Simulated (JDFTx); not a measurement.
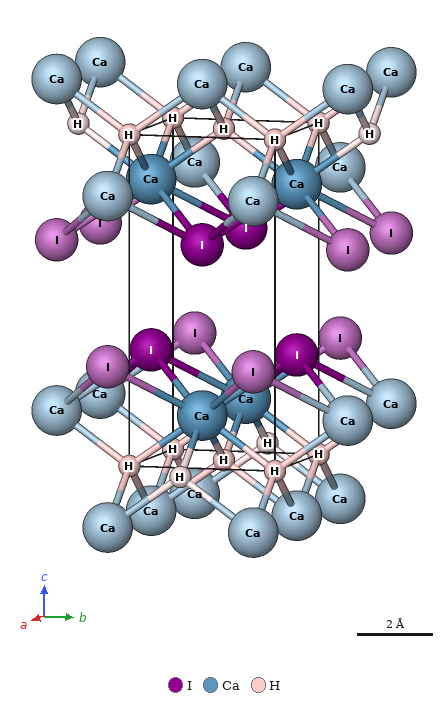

*The input geometry (ball-and-stick view of the cell of the calculation, seen slightly off an axis; neighbours outside the cell are drawn fainter). An atom can appear more than once, as a periodic image.*

CaHI: geometry relaxation (part 1 of 3)

System: CaHI (P4/nmm, 6 atoms in the cell).
Method: Kohn-Sham DFT of a periodic cell, PBEsol, PseudoDojo-SR-PBEsol-0.4.1-standard, no spin polarisation (JDFTx 1.7.0 (patched build)).

The structure derives from an entry of the Crystallography Open Database.

The input
```
include CaHI.lattice
coords-type Lattice
include CaHI.ionpos

ion-species pseudo/I.upf
ion-species pseudo/Ca.upf
ion-species pseudo/H.upf
elec-cutoff 36 288
elec-ex-corr gga-PBEsol
kpoint-folding 5 5 2
elec-smearing Fermi 0.0018374661
elec-n-bands 25
electronic-SCF nIterations 100 energyDiffThreshold 1e-09
electronic-minimize nIterations 30 energyDiffThreshold 1e-7
forces-output-coords Cartesian
lattice-minimize nIterations 40 energyDiffThreshold 1e-6

dump-name run.$VAR
dump End Ecomponents EigStats BandEigs Kpoints Forces Stress
```

File CaHI.lattice
```
lattice \
    7.6930750534     0.0000000000     0.0000000000 \
    0.0000000000     7.6930750534     0.0000000000 \
    0.0000000000     0.0000000000    16.8960412803
```

File CaHI.ionpos
```
ion I      0.5000000000     0.0000000000     0.3250000000 1
ion I      0.0000000000     0.5000000000     0.6750000000 1
ion Ca     0.5000000000     0.0000000000     0.8400000000 1
ion Ca     0.0000000000     0.5000000000     0.1600000000 1
ion H      0.5000000000     0.5000000000     0.0000000000 1
ion H      0.0000000000     0.0000000000     0.0000000000 1
```

Command:
```bash
jdftx -c 2 -i CaHI.in -o CaHI.out
```

Log
```
*************** JDFTx 1.7.0 (patched build) ***************

Input parsed successfully to the following command list (including defaults):
[... the input with its defaults ...]

---------- Setting up symmetries ----------

Found 16 point-group symmetries of the bravais lattice
Found 16 space-group symmetries with basis
Applied RMS atom displacement 0 bohrs to make symmetries exact.

---------- Initializing the Grid ----------
R =
[      7.69308            0            0  ]
[            0      7.69308            0  ]
[            0            0       16.896  ]
unit cell volume = 999.965
G =
[   0.816733          0          0  ]
[          0   0.816733          0  ]
[          0          0   0.371873  ]
Minimum fftbox size, Smin = [  60  60  132  ]
Chosen fftbox size, S = [  60  60  140  ]

---------- Initializing tighter grid for wavefunction operations ----------
R =
[      7.69308            0            0  ]
[            0      7.69308            0  ]
[            0            0       16.896  ]
unit cell volume = 999.965
G =
[   0.816733          0          0  ]
[          0   0.816733          0  ]
[          0          0   0.371873  ]
Minimum fftbox size, Smin = [  44  44  92  ]
Chosen fftbox size, S = [  48  48  96  ]

---------- Exchange Correlation functional ----------
Initalized PBEsol GGA exchange.
Initalized PBEsol GGA correlation.

---------- Setting up pseudopotentials ----------
Width of ionic core gaussian charges (only for fluid interactions / plotting) set to 0

Reading pseudopotential file 'pseudo/I.upf':
  'I' pseudopotential, 'PBESOL' functional
  Generated using ONCVPSP code by D. R. Hamann
  7 valence electrons, 2 orbitals, 6 projectors, 1001 radial grid points, with lMax = 2
    5S    l: 0   occupation:  2.0   eigenvalue: -0.641221
    5P    l: 1   occupation:  5.0   eigenvalue: -0.260836
  Core radius for overlap checks: 2.24 bohrs.

Reading pseudopotential file 'pseudo/Ca.upf':
  'Ca' pseudopotential, 'PBESOL' functional
  Generated using ONCVPSP code by D. R. Hamann
  10 valence electrons, 3 orbitals, 6 projectors, 1001 radial grid points, with lMax = 2
    3S    l: 0   occupation:  2.0   eigenvalue: -1.725673
    3P    l: 1   occupation:  6.0   eigenvalue: -1.027123
    4S    l: 0   occupation:  2.0   eigenvalue: -0.138355
  Core radius for overlap checks: 1.78 bohrs.

Reading pseudopotential file 'pseudo/H.upf':
  'H' pseudopotential, 'PBESOL' functional
  Generated using ONCVPSP code by D. R. Hamann
  1 valence electrons, 1 orbitals, 3 projectors, 1001 radial grid points, with lMax = 1
    1S    l: 0   occupation:  1.0   eigenvalue: -0.232696
  Core radius for overlap checks: 0.96 bohrs.

Initialized 3 species with 6 total atoms.

Folded 1 k-points by 5x5x2 to 50 k-points.

---------- Setting up k-points, bands, fillings ----------
Reduced to 12 k-points under symmetry.
Computing the number of bands and number of electrons
Calculating initial fillings.
nElectrons:  36.000000   nBands: 25   nStates: 12

----- Setting up reduced wavefunction bases (one per k-point) -----
average nbasis = 10317.900 , ideal nbasis = 10316.506

---------- Setting up ewald sum ----------
Optimum gaussian width for ewald sums = 2.959465 bohr.
Real space sum over 847 unit cells with max indices [  5  5  3  ]
Reciprocal space sum over 2541 terms with max indices [  5  5  10  ]

---------- Allocating electronic variables ----------
Initializing wave functions:  linear combination of atomic orbitals
Note: number of bands (25) exceeds available atomic orbitals (20)
I pseudo-atom occupations:   s ( 2 )  p ( 5 )
Ca pseudo-atom occupations:   s ( 2 2 )  p ( 6 )
H pseudo-atom occupations:   s ( 1 )
	FillingsUpdate:  mu: +0.272203410  nElectrons: 36.000000
LCAOMinimize: Iter:   0  F: -98.1685173642792535  |grad|_K:  2.669e-03  alpha:  1.000e+00
	FillingsUpdate:  mu: +0.267447898  nElectrons: 36.000000
LCAOMinimize: Iter:   1  F: -98.1920539716286385  |grad|_K:  2.223e-04  alpha:  8.464e-01  linmin:  1.878e-01  cgtest: -5.527e-01
	FillingsUpdate:  mu: +0.267131244  nElectrons: 36.000000
[... 6 lines of inner loops ...]
LCAOMinimize: Iter:   4  F: -98.1921730569954860  |grad|_K:  9.573e-07  alpha:  5.509e-01  linmin: -1.005e-04  cgtest:  6.292e-04
	FillingsUpdate:  mu: +0.267163693  nElectrons: 36.000000
LCAOMinimize: Iter:   5  F: -98.1921730598491251  |grad|_K:  6.205e-08  alpha:  8.303e-01  linmin: -2.103e-04  cgtest: -1.274e-04
LCAOMinimize: Converged (|Delta F|<1.000000e-06 for 2 iters).

--------- Lattice Minimization ---------

-------- Electronic minimization -----------
Will mix electronic density at each iteration.
	FillingsUpdate:  mu: +0.267163693  nElectrons: 36.000000
	FillingsUpdate:  mu: +0.233604717  nElectrons: 36.000000
SCF: Cycle:  0   F: -98.241312640830088   dF: -4.914e-02   |Residual|: 1.923e-01   |deigs|: 1.161e-01
	FillingsUpdate:  mu: +0.222127369  nElectrons: 36.000000
SCF: Cycle:  1   F: -98.362664869152383   dF: -1.214e-01   |Residual|: 9.812e-02   |deigs|: 2.498e-02
	FillingsUpdate:  mu: +0.218004862  nElectrons: 36.000000
SCF: Cycle:  2   F: -98.422758133801665   dF: -6.009e-02   |Residual|: 3.012e-02   |deigs|: 2.448e-02
	FillingsUpdate:  mu: +0.212086103  nElectrons: 36.000000
SCF: Cycle:  3   F: -98.425690290586672   dF: -2.932e-03   |Residual|: 1.702e-02   |deigs|: 5.111e-03
	FillingsUpdate:  mu: +0.213513389  nElectrons: 36.000000
SCF: Cycle:  4   F: -98.429245743482895   dF: -3.555e-03   |Residual|: 5.277e-03   |deigs|: 8.488e-03
	FillingsUpdate:  mu: +0.212678308  nElectrons: 36.000000
SCF: Cycle:  5   F: -98.429688725373438   dF: -4.430e-04   |Residual|: 2.337e-03   |deigs|: 1.529e-03
	FillingsUpdate:  mu: +0.211740704  nElectrons: 36.000000
SCF: Cycle:  6   F: -98.429858893066637   dF: -1.702e-04   |Residual|: 2.366e-03   |deigs|: 8.831e-04
	FillingsUpdate:  mu: +0.211665194  nElectrons: 36.000000
SCF: Cycle:  7   F: -98.429938763978555   dF: -7.987e-05   |Residual|: 1.384e-03   |deigs|: 6.606e-04
	FillingsUpdate:  mu: +0.211683017  nElectrons: 36.000000
SCF: Cycle:  8   F: -98.429975561422822   dF: -3.680e-05   |Residual|: 9.132e-04   |deigs|: 4.494e-04
	FillingsUpdate:  mu: +0.211786052  nElectrons: 36.000000
SCF: Cycle:  9   F: -98.429993525319446   dF: -1.796e-05   |Residual|: 2.096e-04   |deigs|: 3.800e-04
	FillingsUpdate:  mu: +0.211747053  nElectrons: 36.000000
SCF: Cycle: 10   F: -98.430001934490235   dF: -8.409e-06   |Residual|: 3.954e-04   |deigs|: 2.054e-04
	FillingsUpdate:  mu: +0.211753953  nElectrons: 36.000000
SCF: Cycle: 11   F: -98.430005558409079   dF: -3.624e-06   |Residual|: 2.886e-04   |deigs|: 1.547e-04
	FillingsUpdate:  mu: +0.211786378  nElectrons: 36.000000
SCF: Cycle: 12   F: -98.430008220986281   dF: -2.663e-06   |Residual|: 3.434e-05   |deigs|: 1.959e-04
	FillingsUpdate:  mu: +0.211785694  nElectrons: 36.000000
SCF: Cycle: 13   F: -98.430009406674515   dF: -1.186e-06   |Residual|: 3.036e-05   |deigs|: 1.176e-04
	FillingsUpdate:  mu: +0.211777429  nElectrons: 36.000000
SCF: Cycle: 14   F: -98.430010365163682   dF: -9.585e-07   |Residual|: 4.085e-05   |deigs|: 1.561e-04
	FillingsUpdate:  mu: +0.211791380  nElectrons: 36.000000
SCF: Cycle: 15   F: -98.430010786698347   dF: -4.215e-07   |Residual|: 5.350e-05   |deigs|: 1.002e-04
	FillingsUpdate:  mu: +0.211780090  nElectrons: 36.000000
SCF: Cycle: 16   F: -98.430011197052039   dF: -4.104e-07   |Residual|: 2.435e-05   |deigs|: 1.812e-04
	FillingsUpdate:  mu: +0.211775399  nElectrons: 36.000000
SCF: Cycle: 17   F: -98.430011381212012   dF: -1.842e-07   |Residual|: 8.280e-06   |deigs|: 1.479e-04
	FillingsUpdate:  mu: +0.211771782  nElectrons: 36.000000
SCF: Cycle: 18   F: -98.430011537364578   dF: -1.562e-07   |Residual|: 3.215e-05   |deigs|: 1.662e-04
	FillingsUpdate:  mu: +0.211767225  nElectrons: 36.000000
SCF: Cycle: 19   F: -98.430011624290302   dF: -8.693e-08   |Residual|: 5.720e-05   |deigs|: 1.312e-04
	FillingsUpdate:  mu: +0.211765895  nElectrons: 36.000000
SCF: Cycle: 20   F: -98.430011693907602   dF: -6.962e-08   |Residual|: 6.989e-05   |deigs|: 1.277e-04
	FillingsUpdate:  mu: +0.211763204  nElectrons: 36.000000
SCF: Cycle: 21   F: -98.430011729918078   dF: -3.601e-08   |Residual|: 8.485e-05   |deigs|: 1.025e-04
	FillingsUpdate:  mu: +0.211771730  nElectrons: 36.000000
SCF: Cycle: 22   F: -98.430011768389932   dF: -3.847e-08   |Residual|: 3.778e-05   |deigs|: 1.265e-04
	FillingsUpdate:  mu: +0.211772094  nElectrons: 36.000000
SCF: Cycle: 23   F: -98.430011782134699   dF: -1.374e-08   |Residual|: 3.190e-05   |deigs|: 8.577e-05
	FillingsUpdate:  mu: +0.211772009  nElectrons: 36.000000
SCF: Cycle: 24   F: -98.430011795411247   dF: -1.328e-08   |Residual|: 2.992e-05   |deigs|: 7.677e-05
	FillingsUpdate:  mu: +0.211768392  nElectrons: 36.000000
SCF: Cycle: 25   F: -98.430011802231974   dF: -6.821e-09   |Residual|: 4.408e-05   |deigs|: 7.234e-05
	FillingsUpdate:  mu: +0.211766846  nElectrons: 36.000000
SCF: Cycle: 26   F: -98.430011808659231   dF: -6.427e-09   |Residual|: 4.193e-05   |deigs|: 6.416e-05
	FillingsUpdate:  mu: +0.211765630  nElectrons: 36.000000
SCF: Cycle: 27   F: -98.430011812347573   dF: -3.688e-09   |Residual|: 3.923e-05   |deigs|: 4.868e-05
	FillingsUpdate:  mu: +0.211763682  nElectrons: 36.000000
SCF: Cycle: 28   F: -98.430011814698275   dF: -2.351e-09   |Residual|: 4.266e-05   |deigs|: 4.651e-05
	FillingsUpdate:  mu: +0.211765795  nElectrons: 36.000000
SCF: Cycle: 29   F: -98.430011818284896   dF: -3.587e-09   |Residual|: 2.594e-05   |deigs|: 4.957e-05
	FillingsUpdate:  mu: +0.211768039  nElectrons: 36.000000
SCF: Cycle: 30   F: -98.430011819811057   dF: -1.526e-09   |Residual|: 1.179e-05   |deigs|: 2.157e-05
	FillingsUpdate:  mu: +0.211771376  nElectrons: 36.000000
SCF: Cycle: 31   F: -98.430011820627499   dF: -8.164e-10   |Residual|: 1.324e-05   |deigs|: 4.578e-05
	FillingsUpdate:  mu: +0.211767751  nElectrons: 36.000000
SCF: Cycle: 32   F: -98.430011821564804   dF: -9.373e-10   |Residual|: 1.567e-06   |deigs|: 4.170e-05
SCF: Converged (|Delta E|<1.000000e-09 for 2 iters).

Setting wave functions to eigenvectors of Hamiltonian
# Lattice vectors:
R =
[      7.69308            0            0  ]
[            0      7.69308            0  ]
[            0            0       16.896  ]
unit cell volume = 999.965

# Strain tensor in Cartesian coordinates:
[            0            0            0  ]
[            0            0            0  ]
[            0            0            0  ]

# Stress tensor in Cartesian coordinates [Eh/a0^3]:
[  9.09861e-05            0            0  ]
[            0  9.09861e-05            0  ]
[            0            0  0.000100286  ]

# Ionic positions in lattice coordinates:
ion I   0.500000000000000   0.000000000000000   0.325000000000000 1
ion I   0.000000000000000   0.500000000000000   0.675000000000000 1
ion Ca   0.500000000000000   0.000000000000000   0.840000000000000 1
ion Ca   0.000000000000000   0.500000000000000   0.160000000000000 1
ion H   0.500000000000000   0.500000000000000   0.000000000000000 1
ion H   0.000000000000000   0.000000000000000   0.000000000000000 1

# Forces in Cartesian coordinates:
force I  -0.000000000000000   0.000000000000000  -0.000867261634902 1
force I   0.000000000000000  -0.000000000000000   0.000867261634903 1
force Ca  -0.000000000000000   0.000000000000000   0.016682668592848 1
force Ca  -0.000000000000000   0.000000000000000  -0.016682668592849 1
force H   0.000000000000000  -0.000000000000000   0.000000000000000 1
force H   0.000000000000000  -0.000000000000000   0.000000000000000 1

# Energy components:
   Eewald =      -66.0626185062494216
       EH =       24.1955264482833883
     Eloc =      -83.5226486331492453
      Enl =       10.1762688305758378
      Exc =      -23.1295572000025693
 Exc_core =        6.1511282402036898
       KE =       33.7618889987735287
-------------------------------------
     Etot =      -98.4300118215648041
       TS =        0.0000000000000035
-------------------------------------
        F =      -98.4300118215648041

LatticeMinimize: Iter:   0  F: -98.430011821564804  |grad|_K:  2.871e-02

#--- Lowdin population analysis ---
# oxidation-state I -0.591 -0.591
# oxidation-state Ca +1.523 +1.523
# oxidation-state H -0.650 -0.650

-------- Electronic minimization -----------
Will mix electronic density at each iteration.
	FillingsUpdate:  mu: +0.211767751  nElectrons: 36.000000
	FillingsUpdate:  mu: +0.212758612  nElectrons: 36.000000
SCF: Cycle:  0   F: -98.430733393671261   dF: -1.950e-04   |Residual|: 3.381e-03   |deigs|: 2.820e-04
	FillingsUpdate:  mu: +0.212841252  nElectrons: 36.000000
SCF: Cycle:  1   F: -98.430779624322241   dF: -4.623e-05   |Residual|: 1.652e-03   |deigs|: 1.672e-04
	FillingsUpdate:  mu: +0.212939358  nElectrons: 36.000000
SCF: Cycle:  2   F: -98.430814655976150   dF: -3.503e-05   |Residual|: 1.005e-03   |deigs|: 2.323e-04
	FillingsUpdate:  mu: +0.213013786  nElectrons: 36.000000
SCF: Cycle:  3   F: -98.430817053899517   dF: -2.398e-06   |Residual|: 7.381e-04   |deigs|: 1.306e-04
	FillingsUpdate:  mu: +0.213041298  nElectrons: 36.000000
SCF: Cycle:  4   F: -98.430819567893039   dF: -2.514e-06   |Residual|: 3.561e-04   |deigs|: 7.160e-05
	FillingsUpdate:  mu: +0.213049603  nElectrons: 36.000000
SCF: Cycle:  5   F: -98.430819920191993   dF: -3.523e-07   |Residual|: 2.341e-04   |deigs|: 3.795e-05
	FillingsUpdate:  mu: +0.213055197  nElectrons: 36.000000
SCF: Cycle:  6   F: -98.430819982659273   dF: -6.247e-08   |Residual|: 9.051e-05   |deigs|: 3.262e-05
	FillingsUpdate:  mu: +0.213055791  nElectrons: 36.000000
SCF: Cycle:  7   F: -98.430820001851316   dF: -1.919e-08   |Residual|: 3.390e-05   |deigs|: 2.541e-05
	FillingsUpdate:  mu: +0.213056600  nElectrons: 36.000000
SCF: Cycle:  8   F: -98.430820012786469   dF: -1.094e-08   |Residual|: 6.838e-06   |deigs|: 4.127e-05
	FillingsUpdate:  mu: +0.213056460  nElectrons: 36.000000
SCF: Cycle:  9   F: -98.430820020280407   dF: -7.494e-09   |Residual|: 6.225e-06   |deigs|: 4.261e-05
	FillingsUpdate:  mu: +0.213056132  nElectrons: 36.000000
SCF: Cycle: 10   F: -98.430820023807371   dF: -3.527e-09   |Residual|: 3.901e-06   |deigs|: 2.241e-05
	FillingsUpdate:  mu: +0.213055800  nElectrons: 36.000000
SCF: Cycle: 11   F: -98.430820026916138   dF: -3.109e-09   |Residual|: 3.041e-06   |deigs|: 4.134e-05
	FillingsUpdate:  mu: +0.213055805  nElectrons: 36.000000
SCF: Cycle: 12   F: -98.430820028574686   dF: -1.659e-09   |Residual|: 2.155e-06   |deigs|: 2.414e-05
	FillingsUpdate:  mu: +0.213055673  nElectrons: 36.000000
SCF: Cycle: 13   F: -98.430820029941799   dF: -1.367e-09   |Residual|: 1.978e-06   |deigs|: 4.426e-05
	FillingsUpdate:  mu: +0.213055520  nElectrons: 36.000000
SCF: Cycle: 14   F: -98.430820030760003   dF: -8.182e-10   |Residual|: 1.302e-06   |deigs|: 3.019e-05
	FillingsUpdate:  mu: +0.213055265  nElectrons: 36.000000
SCF: Cycle: 15   F: -98.430820031313942   dF: -5.539e-10   |Residual|: 6.422e-07   |deigs|: 3.236e-05
SCF: Converged (|Delta E|<1.000000e-09 for 2 iters).

Setting wave functions to eigenvectors of Hamiltonian
LatticeMinimize: 	Wolfe criterion not satisfied: alpha: 1  (E-E0)/|gdotd0|: -0.980531  gdotd/gdotd0: 0.961592 (taking cubic step)

-------- Electronic minimization -----------
Will mix electronic density at each iteration.
	FillingsUpdate:  mu: +0.213055265  nElectrons: 36.000000
	FillingsUpdate:  mu: +0.209731893  nElectrons: 36.000000
SCF: Cycle:  0   F: -98.388365417242326   dF: -9.330e-03   |Residual|: 1.517e-01   |deigs|: 3.432e-03
	FillingsUpdate:  mu: +0.211496072  nElectrons: 36.000000
SCF: Cycle:  1   F: -98.417096923637416   dF: -2.873e-02   |Residual|: 6.062e-02   |deigs|: 3.798e-03
	FillingsUpdate:  mu: +0.213473995  nElectrons: 36.000000
[... 22 further cycles ...]
SCF: Cycle: 24   F: -98.432339954705611   dF: -8.107e-10   |Residual|: 5.007e-06   |deigs|: 4.251e-05
	FillingsUpdate:  mu: +0.215634324  nElectrons: 36.000000
SCF: Cycle: 25   F: -98.432339955009127   dF: -3.035e-10   |Residual|: 4.740e-06   |deigs|: 2.476e-05
SCF: Converged (|Delta E|<1.000000e-09 for 2 iters).

Setting wave functions to eigenvectors of Hamiltonian
# Lattice vectors:
R =
[      7.67209            0            0  ]
[            0      7.67209            0  ]
[            0            0      16.8452  ]
unit cell volume = 991.527

# Strain tensor in Cartesian coordinates:
[   -0.0027279            0            0  ]
[            0   -0.0027279            0  ]
[            0            0  -0.00300654  ]

# Stress tensor in Cartesian coordinates [Eh/a0^3]:
[  8.56607e-05            0            0  ]
[            0  8.56607e-05            0  ]
[            0            0  9.06696e-05  ]
```

Cost: the PBEsol cell relaxation behind this (6 atoms in its input) took 21 min on 2 threads of Arm Neoverse V2. The host was shared with other jobs.
